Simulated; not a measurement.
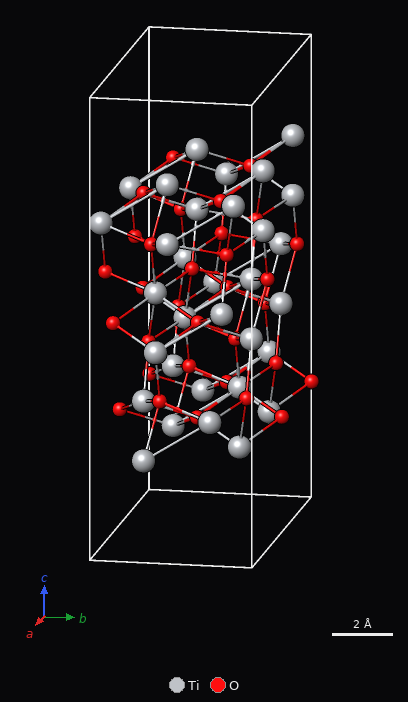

Figure 1. The structure as given in the input (ball-and-stick view of the 2 × 1 repeat of the cell, with the vacuum cut short, seen slightly off an axis). An atom can appear more than once, as a periodic image.

## Geometry relaxation of Ti6O7 (part 1 of 3)

- system: Ti6O7 (slab, 26 atoms in the cell)
- method: DFT PBE, scalar-relativistic, plane waves, PAW, no spin polarisation

The structure derives from an entry of the Crystallography Open Database. It belongs to a series of runs on one base structure; here: (0 1 2) slab, atoms relaxed.

### The program's output
```
Engine: dft, x86_64-unknown-linux-gnu
Pseudopotentials: kind: paw
Pseudopotential: Ti, paw, valence charge 12, recommended cutoff 420 eV (normal), Ti.paw
Pseudopotential: O, paw, valence charge 6, recommended cutoff 420 eV (normal), O.paw
Functional definition: PBE
  parameter kappa = 0.804
  parameter beta = 0.06672455060314922
  exchange = pbe_x(kappa = kappa, mu = beta*pi^2/3)
  correlation = pbe_c(beta = beta)
Crystal: 26 atoms, lattice volume = 672.784 Å³
Basis set: ecut = 420 eV, 13221 PW (Γ), exchange–correlation on 72×80×320 points (8 copies of the dense FFT grid, shifted against one another)
Bands: 140, of which v1, the nominal top of the filled ones, is band 114 counted from 1 (113 counted from 0)
Symmetry: 2 space group operations
k-points: 16 of 42 (time reversal used)
Non-local potential: Ti, projectors of the file, l = 0: 3, l = 1: 2, l = 2: 3, l = 3: 1
Non-local potential: O, projectors of the file, l = 0: 2, l = 1: 2, l = 2: 1
PAW form: soft (Blöchl's): semilocal exchange-correlation on the pseudo side does not see the compensation charge
PAW one-centre angular grid: Ti, 590 points (default); XC on 64 Gauss nodes
PAW one-centre angular grid: O, 110 points (default); XC on 64 Gauss nodes
Initial density: superposition of atomic densities (neutral atoms: chi_scale 0, normalization atom), corrected by the library's trained network
Initial wavefunctions: pseudopotential atomic-orbital guess
Functional: x = pbe(κ = 0.804, μ = 0.2195149727645171), c = pbe(β = 0.06672455060314922)
SCF iter   1: F=—  HF=-37964.700908 eV  |F-HF|=—  |Δ(HF+E_count)|=         —  Δρ=1.00e-2  dr2=3.63e0  ethr=1.77e-3  p=-0.000 e·Å  D=-6.20e-12 V/Å  ΔV_dip=0.00 eV  dr2_dipole=5.10e-8  V_vac-E_F(+/−)=3.27/3.27 eV  ⟨swp⟩=7.2  Hψ=9213  notcnv=0
efield: sawtooth ramp at fractional position 0.9800 (placed from the atoms, in the widest stretch of the axis that holds none; the zero of the levels goes with the place), width 0.0400; the density the first Hamiltonian is built on has a dipole p = -0.000 e·Å; the dipole correction subtracts the counter field D = -6.20e-12 V/Å, which shifts the + side's vacuum level by +0.00 eV against the − side's; the planar-averaged density in the ramp window peaks in size at 4.4e-5 e/Å³
preconditioner: auto → LDOS  [metal: Δε(μ)=0.005 eV  Ē_g=8.956 eV  σ=0.100 eV  W_gap=0.03  n_scr=122 (ndim 8)  ℏωp=16.4 eV  f_vac=0.499  D(μ)=24.18/eV (n_scr^D=174)  β→1.0]
SCF iter   2: F=—  HF=-37964.629806 eV  |F-HF|=—  |Δ(HF+E_count)|=   7.11e-2  Δρ=2.93e-3  dr2=6.49e-2  ethr=1.59e-3  p=-0.000 e·Å  D=-2.39e-6 V/Å  ΔV_dip=0.00 eV  dr2_dipole=7.35e-6  V_vac-E_F(+/−)=3.38/3.38 eV  ⟨swp⟩=2.0  Hψ=2667  notcnv=0  defer=69
SCF iter   3: F=—  HF=-37964.633765 eV  |F-HF|=—  |Δ(HF+E_count)|=   3.96e-3  Δρ=1.47e-3  dr2=2.09e-2  ethr=2.85e-5  p=0.000 e·Å  D=5.67e-7 V/Å  ΔV_dip=-0.00 eV  dr2_dipole=7.00e-6  V_vac-E_F(+/−)=3.40/3.40 eV  ⟨swp⟩=2.6  Hψ=3855  notcnv=0  defer=181
SCF iter   4: F=—  HF=-37964.631378 eV  |F-HF|=—  |Δ(HF+E_count)|=   2.39e-3  Δρ=2.46e-4  dr2=5.93e-4  ethr=9.18e-6  p=-0.000 e·Å  D=-3.68e-6 V/Å  ΔV_dip=0.00 eV  dr2_dipole=4.99e-8  V_vac-E_F(+/−)=3.42/3.42 eV  ⟨swp⟩=2.7  Hψ=3285  notcnv=0  defer=181
SCF iter   5: F=—  HF=-37964.631566 eV  |F-HF|=—  |Δ(HF+E_count)|=   1.88e-4  Δρ=1.70e-4  dr2=4.13e-4  ethr=2.60e-7  p=0.000 e·Å  D=6.49e-9 V/Å  ΔV_dip=-0.00 eV  dr2_dipole=6.09e-7  V_vac-E_F(+/−)=3.43/3.43 eV  ⟨swp⟩=2.8  Hψ=4274  notcnv=0  defer=123
SCF iter   6: F=—  HF=-37964.631591 eV  |F-HF|=—  |Δ(HF+E_count)|=   2.51e-5  Δρ=5.92e-5  dr2=7.15e-5  ethr=1.81e-7  p=-0.000 e·Å  D=-7.50e-7 V/Å  ΔV_dip=0.00 eV  dr2_dipole=2.00e-8  V_vac-E_F(+/−)=3.44/3.44 eV  ⟨swp⟩=2.3  Hψ=3436  notcnv=0  defer=123
SCF iter   7: F=—  HF=-37964.631599 eV  |F-HF|=—  |Δ(HF+E_count)|=   8.52e-6  Δρ=3.43e-5  dr2=2.47e-5  ethr=3.14e-8  p=0.000 e·Å  D=2.15e-8 V/Å  ΔV_dip=-0.00 eV  dr2_dipole=1.76e-8  V_vac-E_F(+/−)=3.44/3.44 eV  ⟨swp⟩=2.0  Hψ=3451  notcnv=0  defer=123
SCF iter   8: F=-37964.631602 eV  HF=-37964.631602 eV  |F-HF|=6.94e-8  |Δ(HF+E_count)|=   3.08e-6  Δρ=8.55e-6  dr2=7.31e-7  ethr=4.39e-9  p=-0.000 e·Å  D=-1.62e-7 V/Å  ΔV_dip=0.00 eV  dr2_dipole=1.28e-8  V_vac-E_F(+/−)=3.44/3.44 eV  ⟨swp⟩=24.2  Hψ=23073  notcnv=0
SCF 1 converged in 8 iterations: F = -37964.631602 eV  dr2 = 7.31e-7
  greatest PAW one-centre occupation: 0.999 electrons in one spin orbital (limit 2), on the Ti atom at site 11 (counted from 0), in its partial waves of l = 0
relax step   1: F+E_penalty+E_count = -37964.63160229 eV  Δ(F+E_penalty+E_count) = +0.000e0 eV  max|allowed force component| = 1.154e0 eV/Å  Δτ_max = 0.0000 Å  (8 SCF iters, dr2 threshold 1.00e-5 eV, accepted)
Initial density: handed on by an earlier stage of this run
Initial wavefunctions: those handed on with the density
iter 1 solved again at ethr=1.61e-4 eV; its pass at ethr=3.10e-3 eV (dr2=3.68e-1 eV) is discarded
SCF iter   1: F=—  HF=-37965.229998 eV  |F-HF|=—  |Δ(HF+E_count)|=         —  Δρ=7.30e-3  dr2=3.45e-1  ethr=1.61e-4  p=-0.000 e·Å  D=-1.62e-7 V/Å  ΔV_dip=0.00 eV  dr2_dipole=2.32e-8  V_vac-E_F(+/−)=3.47/3.47 eV  ⟨swp⟩=2.0  Hψ=6708  notcnv=0  defer=182
efield: sawtooth ramp at fractional position 0.9800 (handed on by an earlier solve), width 0.0400; the density the first Hamiltonian is built on has a dipole p = -0.000 e·Å; the dipole correction subtracts the counter field D = -1.62e-7 V/Å, which shifts the + side's vacuum level by +0.00 eV against the − side's; the planar-averaged density in the ramp window peaks in size at 4.5e-6 e/Å³
preconditioner: auto → LDOS  [metal: Δε(μ)=0.009 eV  Ē_g=8.972 eV  σ=0.100 eV  W_gap=0.05  n_scr=122 (ndim 8)  ℏωp=16.4 eV  f_vac=0.503  D(μ)=21.89/eV (n_scr^D=148)  β→1.0]
SCF iter   2: F=—  HF=-37965.205526 eV  |F-HF|=—  |Δ(HF+E_count)|=   2.45e-2  Δρ=3.80e-3  dr2=8.30e-2  ethr=1.52e-4  p=-0.000 e·Å  D=-7.61e-6 V/Å  ΔV_dip=0.00 eV  dr2_dipole=1.54e-7  V_vac-E_F(+/−)=3.41/3.41 eV  ⟨swp⟩=2.1  Hψ=3932  notcnv=0  defer=182
SCF iter   3: F=—  HF=-37965.192421 eV  |F-HF|=—  |Δ(HF+E_count)|=   1.31e-2  Δρ=1.29e-3  dr2=1.29e-2  ethr=3.64e-5  p=-0.000 e·Å  D=-3.16e-6 V/Å  ΔV_dip=0.00 eV  dr2_dipole=5.72e-9  V_vac-E_F(+/−)=3.43/3.43 eV  ⟨swp⟩=2.4  Hψ=4136  notcnv=0  defer=182
SCF iter   4: F=—  HF=-37965.191549 eV  |F-HF|=—  |Δ(HF+E_count)|=   8.72e-4  Δρ=3.78e-4  dr2=1.23e-3  ethr=5.65e-6  p=0.000 e·Å  D=6.30e-8 V/Å  ΔV_dip=-0.00 eV  dr2_dipole=9.74e-8  V_vac-E_F(+/−)=3.42/3.42 eV  ⟨swp⟩=2.8  Hψ=2331  notcnv=0  defer=182
SCF iter   5: F=—  HF=-37965.191517 eV  |F-HF|=—  |Δ(HF+E_count)|=   3.23e-5  Δρ=8.84e-5  dr2=1.10e-4  ethr=5.39e-7  p=0.000 e·Å  D=7.90e-8 V/Å  ΔV_dip=-0.00 eV  dr2_dipole=8.38e-9  V_vac-E_F(+/−)=3.42/3.42 eV  ⟨swp⟩=2.7  Hψ=3348  notcnv=0  defer=182
SCF iter   6: F=-37965.191550 eV  HF=-37965.191565 eV  |F-HF|=1.57e-5  |Δ(HF+E_count)|=   4.82e-5  Δρ=4.52e-5  dr2=2.43e-5  ethr=3.65e-8  p=0.000 e·Å  D=7.07e-7 V/Å  ΔV_dip=-0.00 eV  dr2_dipole=1.19e-8  V_vac-E_F(+/−)=3.42/3.42 eV  ⟨swp⟩=24.3  Hψ=23248  notcnv=0
SCF 2 converged in 6 iterations: F = -37965.191550 eV  dr2 = 2.43e-5
[... from here on the iterations of each SCF are left out, up to the last one ...]
relax step   2: F+E_penalty+E_count = -37965.19154957 eV  Δ(F+E_penalty+E_count) = -5.599e-1 eV  max|allowed force component| = 7.467e-1 eV/Å  Δτ_max = 0.0935 Å  (6 SCF iters, dr2 threshold 8.32e-5 eV, accepted)
efield: sawtooth ramp at fractional position 0.9800 (handed on by an earlier solve), width 0.0400; the density the first Hamiltonian is built on has a dipole p = 0.000 e·Å; the dipole correction subtracts the counter field D = 7.07e-7 V/Å, which shifts the + side's vacuum level by -0.00 eV against the − side's; the planar-averaged density in the ramp window peaks in size at 5.8e-6 e/Å³
preconditioner: auto → LDOS  [metal: Δε(μ)=0.013 eV  Ē_g=9.071 eV  σ=0.100 eV  W_gap=0.07  n_scr=122 (ndim 8)  ℏωp=16.4 eV  f_vac=0.511  D(μ)=20.77/eV (n_scr^D=138)  β→1.0]
SCF 3 converged in 7 iterations: F = -37965.875453 eV  dr2 = 1.22e-5
relax step   3: F+E_penalty+E_count = -37965.87545269 eV  Δ(F+E_penalty+E_count) = -6.839e-1 eV  max|allowed force component| = 3.372e-1 eV/Å  Δτ_max = 0.1946 Å  (7 SCF iters, dr2 threshold 3.48e-5 eV, accepted)
efield: sawtooth ramp at fractional position 0.9800 (handed on by an earlier solve), width 0.0400; the density the first Hamiltonian is built on has a dipole p = -0.000 e·Å; the dipole correction subtracts the counter field D = -3.26e-6 V/Å, which shifts the + side's vacuum level by +0.00 eV against the − side's; the planar-averaged density in the ramp window peaks in size at 7.9e-6 e/Å³
preconditioner: auto → LDOS  [metal: Δε(μ)=0.022 eV  Ē_g=9.051 eV  σ=0.100 eV  W_gap=0.12  n_scr=122 (ndim 8)  ℏωp=16.4 eV  f_vac=0.508  D(μ)=21.77/eV (n_scr^D=148)  β→1.0]
SCF 4 converged in 7 iterations: F = -37965.976949 eV  dr2 = 4.92e-6
relax step   4: F+E_penalty+E_count = -37965.97694940 eV  Δ(F+E_penalty+E_count) = -1.015e-1 eV  max|allowed force component| = 2.522e-1 eV/Å  Δτ_max = 0.1737 Å  (7 SCF iters, dr2 threshold 2.32e-5 eV, accepted)
efield: sawtooth ramp at fractional position 0.9800 (handed on by an earlier solve), width 0.0400; the density the first Hamiltonian is built on has a dipole p = 0.000 e·Å; the dipole correction subtracts the counter field D = 1.79e-6 V/Å, which shifts the + side's vacuum level by -0.00 eV against the − side's; the planar-averaged density in the ramp window peaks in size at 7.9e-6 e/Å³
preconditioner: auto → LDOS  [metal: Δε(μ)=0.005 eV  Ē_g=9.070 eV  σ=0.100 eV  W_gap=0.03  n_scr=122 (ndim 8)  ℏωp=16.4 eV  f_vac=0.512  D(μ)=22.56/eV (n_scr^D=152)  β→1.0]
SCF 5 converged in 6 iterations: F = -37966.000704 eV  dr2 = 4.67e-6
relax step   5: F+E_penalty+E_count = -37966.00070445 eV  Δ(F+E_penalty+E_count) = -2.376e-2 eV  max|allowed force component| = 7.706e-2 eV/Å  Δτ_max = 0.0441 Å  (6 SCF iters, dr2 threshold 1.30e-5 eV, accepted)
efield: sawtooth ramp at fractional position 0.9800 (handed on by an earlier solve), width 0.0400; the density the first Hamiltonian is built on has a dipole p = -0.000 e·Å; the dipole correction subtracts the counter field D = -7.00e-7 V/Å, which shifts the + side's vacuum level by +0.00 eV against the − side's; the planar-averaged density in the ramp window peaks in size at 9.2e-6 e/Å³
preconditioner: auto → LDOS  [metal: Δε(μ)=0.003 eV  Ē_g=9.037 eV  σ=0.100 eV  W_gap=0.02  n_scr=122 (ndim 8)  ℏωp=16.4 eV  f_vac=0.509  D(μ)=21.97/eV (n_scr^D=148)  β→1.0]
SCF 6 converged in 7 iterations: F = -37965.999245 eV  dr2 = 4.29e-7
relax step   6: F+E_penalty+E_count = -37965.99924511 eV  Δ(F+E_penalty+E_count) = +1.459e-3 eV  max|allowed force component| = 9.102e-2 eV/Å  Δτ_max = 0.0344 Å  (7 SCF iters, dr2 threshold 5.54e-7 eV, rejected (line search))
SCF iter   1: F=—  HF=-37966.008803 eV  |F-HF|=—  |Δ(HF+E_count)|=         —  Δρ=1.56e-3  dr2=1.40e-2  ethr=1.08e-4  p=0.000 e·Å  D=2.54e-7 V/Å  ΔV_dip=-0.00 eV  dr2_dipole=9.61e-8  V_vac-E_F(+/−)=3.35/3.35 eV  ⟨swp⟩=2.0  Hψ=3880  notcnv=0  defer=227
efield: sawtooth ramp at fractional position 0.9800 (handed on by an earlier solve), width 0.0400; the density the first Hamiltonian is built on has a dipole p = 0.000 e·Å; the dipole correction subtracts the counter field D = 2.54e-7 V/Å, which shifts the + side's vacuum level by -0.00 eV against the − side's; the planar-averaged density in the ramp window peaks in size at 9.2e-6 e/Å³
preconditioner: auto → LDOS  [metal: Δε(μ)=0.005 eV  Ē_g=9.047 eV  σ=0.100 eV  W_gap=0.03  n_scr=122 (ndim 8)  ℏωp=16.4 eV  f_vac=0.510  D(μ)=22.31/eV (n_scr^D=152)  β→1.0]
SCF iter   2: F=—  HF=-37966.006860 eV  |F-HF|=—  |Δ(HF+E_count)|=   1.94e-3  Δρ=7.30e-4  dr2=2.86e-3  ethr=6.14e-6  p=-0.000 e·Å  D=-1.22e-6 V/Å  ΔV_dip=0.00 eV  dr2_dipole=6.06e-8  V_vac-E_F(+/−)=3.35/3.35 eV  ⟨swp⟩=2.0  Hψ=3638  notcnv=0  defer=227
SCF iter   3: F=—  HF=-37966.006082 eV  |F-HF|=—  |Δ(HF+E_count)|=   7.78e-4  Δρ=1.92e-4  dr2=2.46e-4  ethr=1.25e-6  p=0.000 e·Å  D=9.09e-7 V/Å  ΔV_dip=-0.00 eV  dr2_dipole=6.26e-8  V_vac-E_F(+/−)=3.35/3.35 eV  ⟨swp⟩=2.0  Hψ=3510  notcnv=0  defer=227
SCF iter   4: F=—  HF=-37966.006047 eV  |F-HF|=—  |Δ(HF+E_count)|=   3.45e-5  Δρ=6.07e-5  dr2=3.18e-5  ethr=1.08e-7  p=-0.000 e·Å  D=-2.44e-7 V/Å  ΔV_dip=0.00 eV  dr2_dipole=5.72e-9  V_vac-E_F(+/−)=3.35/3.35 eV  ⟨swp⟩=3.0  Hψ=3835  notcnv=0  defer=227
SCF iter   5: F=—  HF=-37966.005669 eV  |F-HF|=—  |Δ(HF+E_count)|=   3.79e-4  Δρ=2.06e-5  dr2=3.80e-6  ethr=1.39e-8  p=0.000 e·Å  D=1.70e-7 V/Å  ΔV_dip=-0.00 eV  dr2_dipole=3.34e-10  V_vac-E_F(+/−)=3.35/3.35 eV  ⟨swp⟩=2.0  Hψ=3000  notcnv=0  defer=227
SCF iter   6: F=—  HF=-37966.005671 eV  |F-HF|=—  |Δ(HF+E_count)|=   2.13e-6  Δρ=1.10e-5  dr2=1.45e-6  ethr=1.67e-9  p=0.000 e·Å  D=7.96e-8 V/Å  ΔV_dip=-0.00 eV  dr2_dipole=2.35e-11  V_vac-E_F(+/−)=3.35/3.35 eV  ⟨swp⟩=2.4  Hψ=3117  notcnv=0  defer=227
SCF iter   7: F=—  HF=-37966.005671 eV  |F-HF|=—  |Δ(HF+E_count)|=   2.38e-7  Δρ=3.57e-6  dr2=1.96e-7  ethr=6.34e-10  p=0.000 e·Å  D=7.97e-8 V/Å  ΔV_dip=-0.00 eV  dr2_dipole=1.83e-10  V_vac-E_F(+/−)=3.35/3.35 eV  ⟨swp⟩=2.4  Hψ=3016  notcnv=0  defer=227
SCF iter   8: F=-37966.005671 eV  HF=-37966.005671 eV  |F-HF|=9.60e-9  |Δ(HF+E_count)|=   1.61e-8  Δρ=1.23e-6  dr2=1.74e-8  ethr=4.39e-11  p=0.000 e·Å  D=9.08e-8 V/Å  ΔV_dip=-0.00 eV  dr2_dipole=5.60e-16  V_vac-E_F(+/−)=3.35/3.35 eV  ⟨swp⟩=20.5  Hψ=18018  notcnv=0
SCF 7 converged in 8 iterations: F = -37966.005671 eV  dr2 = 1.74e-8
relax step   7: F+E_penalty+E_count = -37966.00567088 eV  Δ(F+E_penalty+E_count) = -4.966e-3 eV  max|allowed force component| = 1.977e-2 eV/Å  Δτ_max = 0.0167 Å  (8 SCF iters, accepted)
```

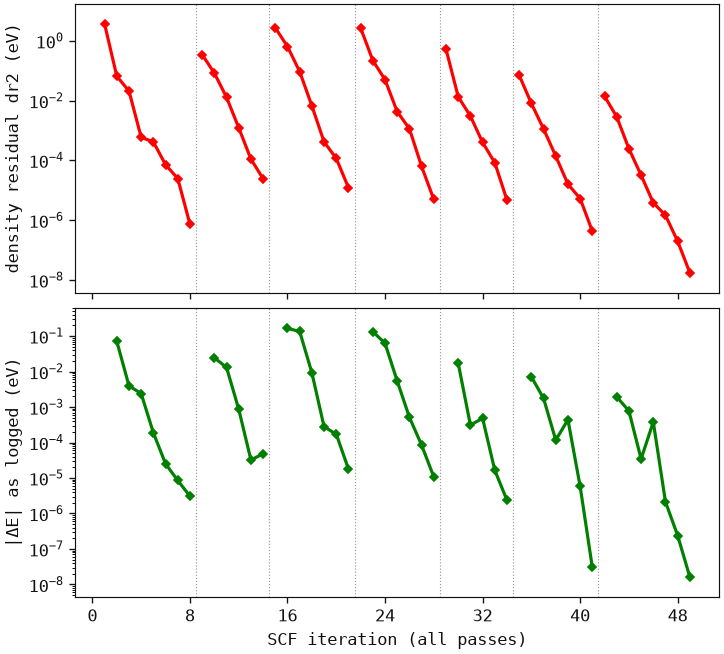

Figure 2. Convergence of the self-consistent field: density residual dr2 and size of the energy change against the SCF iteration. The dotted lines part the SCF passes of the relaxation: geometry steps, rejected trials and re-solves on a re-selected basis. The 7 passes take 6 to 8 iterations each, 49 in all.

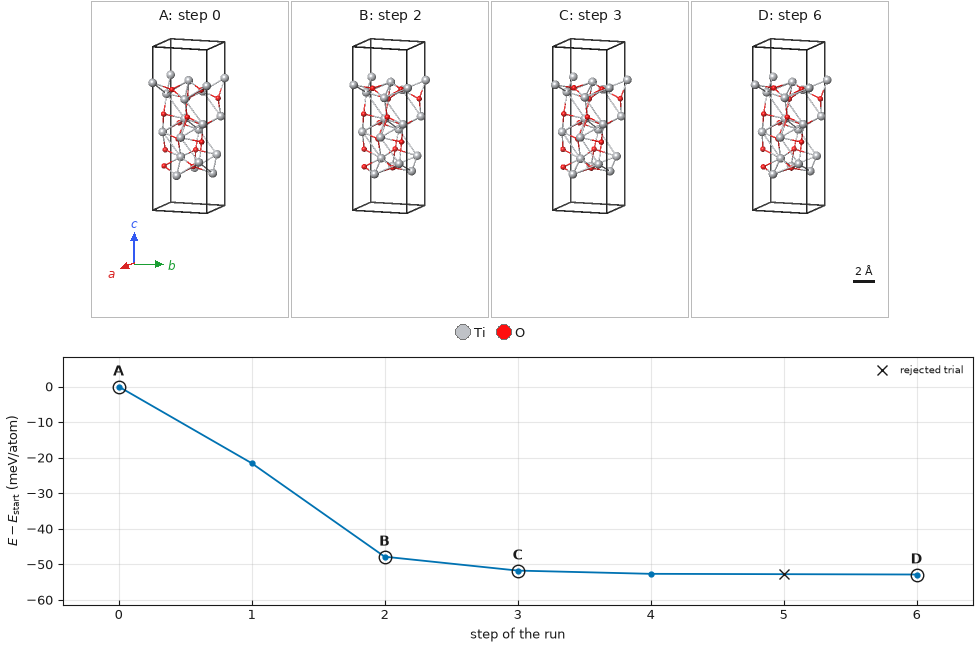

Figure 3. Frames of the relaxation (ball-and-stick view of the cell of the calculation, with the vacuum cut short (origin shifted), seen slightly off an axis) above the curves, on which the letters mark them (the first geometry is step 0 here and step 1 in the log).

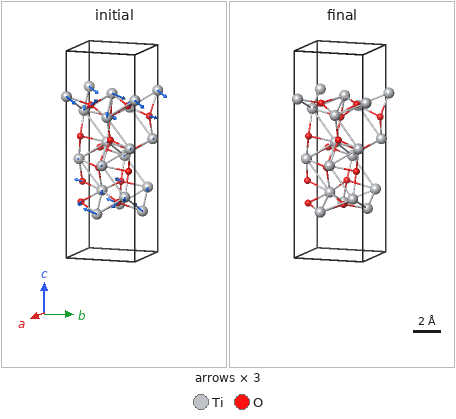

Figure 4. Before (left) and after (right) the relaxation, at one scale (ball-and-stick view of the cell of the calculation, with the vacuum cut short (origin shifted), seen slightly off an axis). The blue arrows give the displacements, magnified 3 times. The largest moves, 0.39 Å, are those of Ti1, Ti2, Ti25 and Ti26. By element the largest moves are Ti 0.39 Å, O 0.25 Å. The cell doesn't change. Distances before and after: Ti1–Ti6 2.964 → 2.641 Å, O19–Ti21 2.078 → 2.273 Å, O19–Ti25 2.078 → 1.927 Å, Ti15–Ti22 2.964 → 3.099 Å. Among the angles that change: Ti1–O4–Ti2 132.9° → 154.6°, O4–Ti1–Ti6 95.8° → 116.2°, Ti1–O4–Ti5 123.4° → 105.1°. The energy falls by 52.8 meV per atom in 6 geometry steps. Largest force component: 1.2 eV/Å at the start, 0.02 eV/Å at the end. The line search rejected the trial step at point 5 (counted from 0) and went back. (Atoms are counted from 1 in the order of the input.)

The PBE relaxation behind this (26 atoms in its input) took 1.8 min of wall time on 4 threads of AMD EPYC 9R45 (Zen 5), with a peak memory of 2.6 GiB. Command: `dft run input.yaml --threads 4 --pin off --max-ram 10240MiB --backend cpu --events-out ev --progress --plain --runs-dir out`. The host was shared with other jobs. The program was a development build.
